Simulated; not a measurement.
# TlBi₂: Eliashberg function

TlBi₂ in the hexagonal space group P6/mmm; a = 5.636 Å and c = 3.338 Å. Computed with PBEsol: phonons by linear response on 2 × 2 × 4 wavevectors.

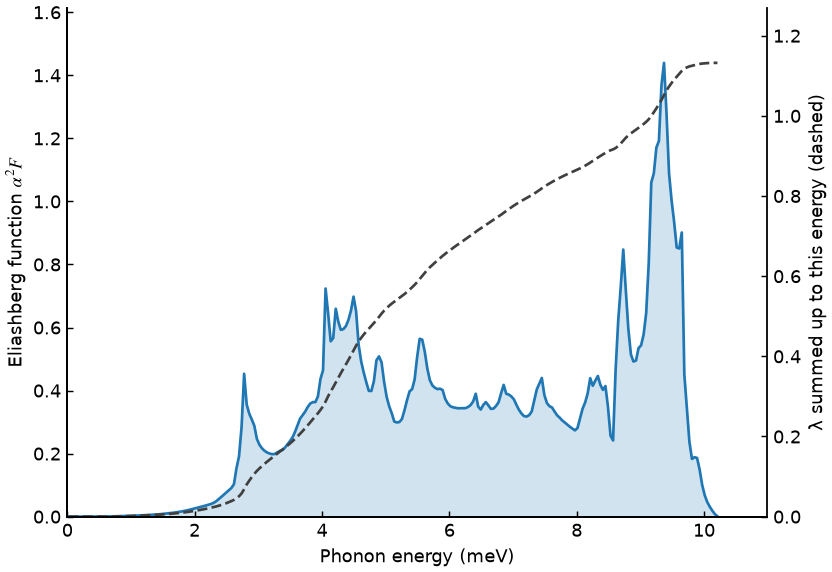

α²F counts the phonons at each energy, weighted by how strongly they scatter electrons at the Fermi level; λ is twice the integral of α²F(ω)/ω. The dashed line ends at λ = 1.13. Half of it comes from phonons under 5.4 meV, although α²F peaks at 9.4 meV: each phonon counts with one over its energy. The logarithmic mean of the phonon energies, weighted by the coupling, is 5.3 meV.

Spin–orbit coupling is left out; with Bi and Tl in the crystal it can change these values noticeably.

Run time: 5.4 min on 16 threads of Arm Neoverse V2, shared host (DFPT phonons and electron-phonon coupling, PBEsol, TlBi2, 3 atoms, k-mesh 6×6×8, cutoff 789.1 eV, q-mesh 2×2×4).
